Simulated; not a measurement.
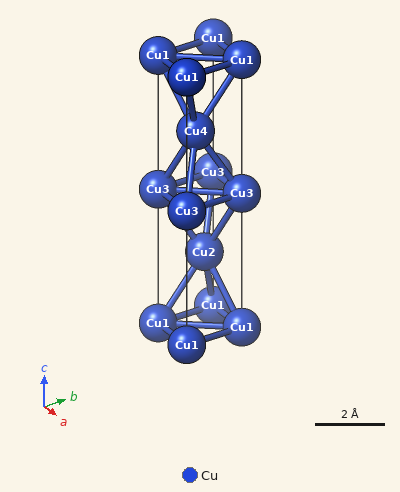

*The input geometry (ball-and-stick view of the cell of the calculation, seen slightly off an axis; atoms are numbered from 1 in the order of the input).*

# Single-point calculation, with input and output: Cu

Cu (P6₃/mmc, 4 atoms in the cell), computed with DFT, LDA, plane waves, PAW, no spin polarisation.

The structure derives from a Materials Project entry. Figures and captions count atoms from 1; the log counts them from 0 in places.

## Input file
```yaml
crystal:
  lattice:
    - [2.4660868687, 0.0, 0.0]
    - [-1.2330434344, 2.1356938762, 0.0]
    - [0.0, 0.0, 8.0713917023]
  atoms:
    - { symbol: Cu, position: [0.0, 0.0, 0.0] }
    - { symbol: Cu, position: [0.3333333333, 0.6666666667, 0.25] }
    - { symbol: Cu, position: [0.0, 0.0, 0.5] }
    - { symbol: Cu, position: [0.6666666667, 0.3333333333, 0.75] }
basis:
  precision: f64
kpoints:
  mp_grid: { grid: [18, 18, 6] }
hamiltonian:
  xc: lda
scf:
  occupations: { method: fermi_dirac, width: 0.15 }
  eigensolver: { kind: davidson }
output:
  forces: true
  eigenvalues: true
  stress: true
accuracy: medium
```

Command:
```bash
dft run input.yaml --threads 1 --pin off --max-ram 3072MiB --backend cpu --events-out ev --progress --plain --runs-dir out
```

## Output
```
Engine: dft, x86_64-unknown-linux-gnu
Pseudopotentials: kind: paw
Pseudopotential: Cu, paw, valence charge 19, recommended cutoff 420 eV (normal), Cu.paw
Functional definition: SPW92
  exchange = slater_x
  correlation = pw_c
Crystal: 4 atoms, lattice volume = 42.510 Å³
Basis set: ecut = 420 eV, 813 PW (Γ)
Bands: 46, of which v1, the nominal top of the filled ones, is band 38 counted from 1 (37 counted from 0)
Symmetry: 24 space group operations
Space group: P63/mmc (ITA 194), of the structure as read, at distance tolerance 3.5e-5 Å
k-points: 148 of 1944
Non-local potential: Cu, projectors of the file, l = 0: 3, l = 1: 2, l = 2: 3, l = 3: 1
PAW form: soft (Blöchl's): semilocal exchange-correlation on the pseudo side does not see the compensation charge
PAW frozen core: Cu, regenerated for the run's functional, and the local potential with it (the file was generated under x = pbe(κ = 0.804, μ = 0.2195149727645171), c = pbe(β = 0.06672455060314922))
PAW one-centre angular grid: Cu, 590 points (default); XC on 64 Gauss nodes
Initial density: superposition of atomic densities (neutral atoms: chi_scale 0, normalization atom), corrected by the library's trained network
Initial wavefunctions: pseudopotential atomic-orbital guess
Functional: x = slater, c = lda
SCF iter   1: F=—  HF=-26222.923876 eV  |F-HF|=—  |Δ(HF+E_count)|=         —  Δρ=2.44e-2  dr2=1.12e-1  ethr=1.77e-3  ⟨swp⟩=7.5  Hψ=28003  notcnv=0
preconditioner: auto → Kerker (q_TF=auto, 3.006 Å⁻¹)  [metal: Δε(μ)=0.017 eV  Ē_g=11.701 eV  σ=0.150 eV  W_gap=0.03  n_scr=12 (ndim 8)  ℏωp=37.8 eV  f_vac=0.000  D(μ)=1.26/eV (n_scr^D=4)]
iter 2 solved again at ethr=1.33e-6 eV; its pass at ethr=1.47e-4 eV (dr2=1.01e-3 eV) is discarded
SCF iter   2: F=—  HF=-26222.895260 eV  |F-HF|=—  |Δ(HF+E_count)|=   2.86e-2  Δρ=2.67e-3  dr2=1.01e-3  ethr=1.33e-6  ⟨swp⟩=3.0  Hψ=31000  notcnv=0  defer=5
SCF iter   3: F=—  HF=-26222.894428 eV  |F-HF|=—  |Δ(HF+E_count)|=   8.32e-4  Δρ=2.61e-3  dr2=1.12e-3  ethr=1.33e-6  ⟨swp⟩=3.0  Hψ=15602  notcnv=0  defer=4
SCF iter   4: F=—  HF=-26222.894051 eV  |F-HF|=—  |Δ(HF+E_count)|=   3.77e-4  Δρ=1.08e-3  dr2=1.89e-4  ethr=1.33e-6  ⟨swp⟩=2.0  Hψ=12556  notcnv=0  defer=4
SCF iter   5: F=—  HF=-26222.894019 eV  |F-HF|=—  |Δ(HF+E_count)|=   3.19e-5  Δρ=2.33e-4  dr2=1.19e-5  ethr=2.49e-7  ⟨swp⟩=3.0  Hψ=14056  notcnv=0  defer=3
SCF iter   6: F=—  HF=-26222.894017 eV  |F-HF|=—  |Δ(HF+E_count)|=   2.26e-6  Δρ=1.37e-4  dr2=3.54e-6  ethr=1.57e-8  ⟨swp⟩=3.0  Hψ=14235  notcnv=0  defer=2
SCF iter   7: F=—  HF=-26222.894016 eV  |F-HF|=—  |Δ(HF+E_count)|=   6.37e-7  Δρ=3.22e-5  dr2=2.47e-7  ethr=4.66e-9  ⟨swp⟩=2.1  Hψ=12562  notcnv=0  defer=2
SCF iter   8: F=-26222.894016 eV  HF=-26222.894016 eV  |F-HF|=3.25e-8  |Δ(HF+E_count)|=   9.05e-9  Δρ=9.74e-6  dr2=2.68e-8  ethr=3.26e-10  ⟨swp⟩=3.1  Hψ=15783  notcnv=0  defer=2
SCF 1 converged in 8 iterations: F = -26222.894016 eV  dr2 = 2.68e-8
  Residual-converged pass: ⟨swp⟩=3.1  Hψ=17318  notcnv=0  max |occ|·‖R‖ = 6.5e-6 eV (tolerance 6.7e-6 eV)  dr2=2.59e-8  dr2_onsite=1.80e-8  max |Δocc| = 3.2e-11
  greatest PAW one-centre occupation: 1.000 electrons in one spin orbital (limit 2), on the Cu atom at site 0 (counted from 0), in its partial waves of l = 0
```

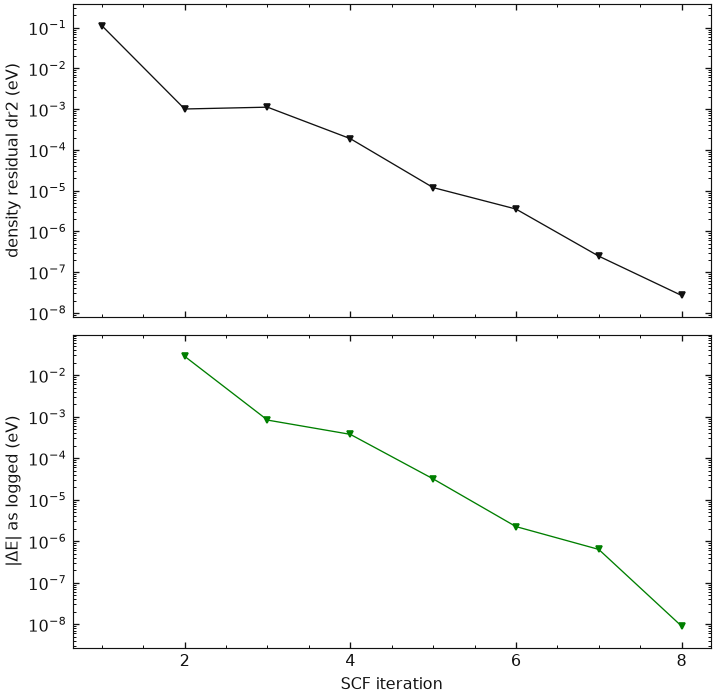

*Convergence of the self-consistent field: density residual dr2 and size of the energy change against the SCF iteration.*

The residual falls almost steadily, with no more than small rises.

```
SCF converged after 8 iterations
Free energy (F): -26222.894016 eV
Harris-Foulkes:  -26222.894016 eV  (|F-HF|=3.25e-8)
Internal energy: -26222.804837 eV  (E = F + TS)
E sigma→0 (E₀):  -26222.849426 eV
Entropy (-TS):   -0.089179 eV (-22.295 meV/atom)
Fermi energy:    18.727309 eV
--- Per-component energies (eV) ---
  E_band       = -1297.508453
  E_kinetic    = 1207.840090
  E_local      = -15426.141711  (includes V_loc(G=0)·N_el)
  E_nonlocal   = 1572.661789
  E_hartree    = 6807.456618
  E_xc         = -360.691587
  E_vxc        = -467.862637  (∫ρ·V_xc dr)
  E_paw        = -6368.119944  (= ΣΔE_a)
  E_vpaw       = -1798.903558  (= ΣTr[D̂ρ^β])
  E_aug_tail   = 0.000883  (compensation charges beyond the density's cutoff)
  E_ewald      = -13657.609614
  E_core_change = 1.798640  (= ΣΔE_core)
  E_smearing   = -0.089179  (= −TS)
  E_closure    = -0.000000  (closes the sum)
  Σ components = -26222.894016   (vs F -26222.894016, Δ=0.00e0)
--- Forces (eV/Å), atoms counted from 1 ---
  atom   1  Cu     0.00000000     0.00000000     0.00000000
  atom   2  Cu     0.00000000     0.00000000     0.00000000
  atom   3  Cu     0.00000000     0.00000000     0.00000000
  atom   4  Cu    -0.00000000    -0.00000000     0.00000000
  max |Σ_I F_I| component: 1.16e-18 eV/Å
--- Stress (GPa, compression-positive) ---
        5.001921       0.000000       0.000000
        0.000000       5.001921       0.000000
        0.000000       0.000000       5.003303
  P = ⅓ Tr σ = 5.0024 GPa (50.024 kbar)
--- Band table (eV; the first three rows and the last of 148) ---
  k-point 0: bands = ["-93.2991", "-93.2894", "-93.2851", "-93.2753", "-51.1855", "-51.1051", "-51.1015", "-51.0468", "-51.0468", "-51.0368", "-51.0368", "-51.0320", "-51.0320", "-51.0220", "-51.0220", "-51.0203", "8.4643", "10.7317", "10.7353", "12.9464", "15.0154", "15.0238", "15.3008", "15.3008", "15.3146", "15.3146", "15.3156", "15.5196", "15.5196", "15.5595", "15.5595", "16.1430", "16.1430", "16.4270", "16.4270", "16.6216", "16.6216", "16.9574", "16.9574", "17.3559", "22.9636", "31.9749", "31.9757", "40.8804", "41.5881", "41.9905"]
  k-point 1: bands = ["-93.2987", "-93.2909", "-93.2835", "-93.2757", "-51.1827", "-51.1247", "-51.0818", "-51.0464", "-51.0464", "-51.0384", "-51.0384", "-51.0305", "-51.0305", "-51.0231", "-51.0224", "-51.0224", "8.5327", "10.0908", "11.4070", "12.9097", "15.0471", "15.0773", "15.3001", "15.3109", "15.3109", "15.3263", "15.3263", "15.5030", "15.5030", "15.5417", "15.5417", "16.1636", "16.1636", "16.4014", "16.4014", "16.6566", "16.6566", "16.9400", "16.9400", "17.0522", "23.4317", "29.9113", "34.1281", "40.9206", "41.4663", "42.0430"]
  k-point 2: bands = ["-93.2975", "-93.2934", "-93.2810", "-93.2769", "-51.1746", "-51.1445", "-51.0618", "-51.0452", "-51.0452", "-51.0409", "-51.0409", "-51.0315", "-51.0279", "-51.0279", "-51.0236", "-51.0236", "8.7365", "9.5276", "12.0289", "12.7791", "15.1138", "15.2556", "15.2918", "15.3384", "15.3384", "15.3558", "15.3558", "15.4660", "15.4660", "15.4976", "15.4976", "16.2157", "16.2157", "16.3466", "16.3466", "16.3905", "16.7328", "16.7328", "16.8907", "16.8907", "24.6063", "27.9639", "36.3448", "40.6750", "41.0374", "41.5368"]
  k-point 147: bands = ["-93.2716", "-93.2716", "-93.2672", "-93.2672", "-51.1514", "-51.1514", "-51.1415", "-51.1415", "-51.1262", "-51.1262", "-51.1150", "-51.1150", "-51.0672", "-51.0672", "-51.0644", "-51.0644", "14.0933", "14.0933", "14.2060", "14.2060", "14.2768", "14.2768", "14.4071", "14.4071", "15.0600", "15.0600", "15.0841", "15.0841", "15.9597", "15.9597", "16.3227", "16.3227", "16.8382", "16.8382", "16.9447", "16.9447", "22.3091", "22.3091", "22.6776", "22.6776", "23.2012", "23.2012", "26.3946", "26.3946", "27.7907", "27.7907"]
```

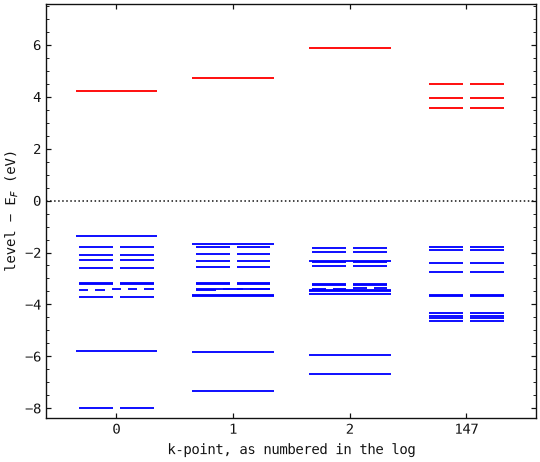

*Kohn–Sham levels near the Fermi level (dotted) at the few k-points that the log prints; levels within 0.02 eV of each other stand side by side.*

The system is metallic on the full mesh.

## Results in brief

```tsv
quantity	value
outcome	converged
space group (tolerance 0.01 Å)	P6₃/mmc (194)
electrons treated	76
free energy	−26222.8940 eV
Fermi energy	18.727 eV
gap on the k-point mesh	none (metallic)
pressure	5.00 GPa
largest force (length of the vector)	under 0.001 eV/Å
hardware	1 thread of Intel Xeon @ 2.50GHz (Skylake/Cascade Lake), 189 GiB of memory available, shared host
wall time	56 s
peak memory	0.45 GiB
```

Settings chosen away from the usual ones: accuracy set to medium; scf.eigensolver.kind set to davidson; basis.precision set to f64; basis.ecutwfc removed. Results for this metal are sensitive to the k-point mesh. The cell is under a pressure of 5.0 GPa at this level, so it is not at its equilibrium volume.
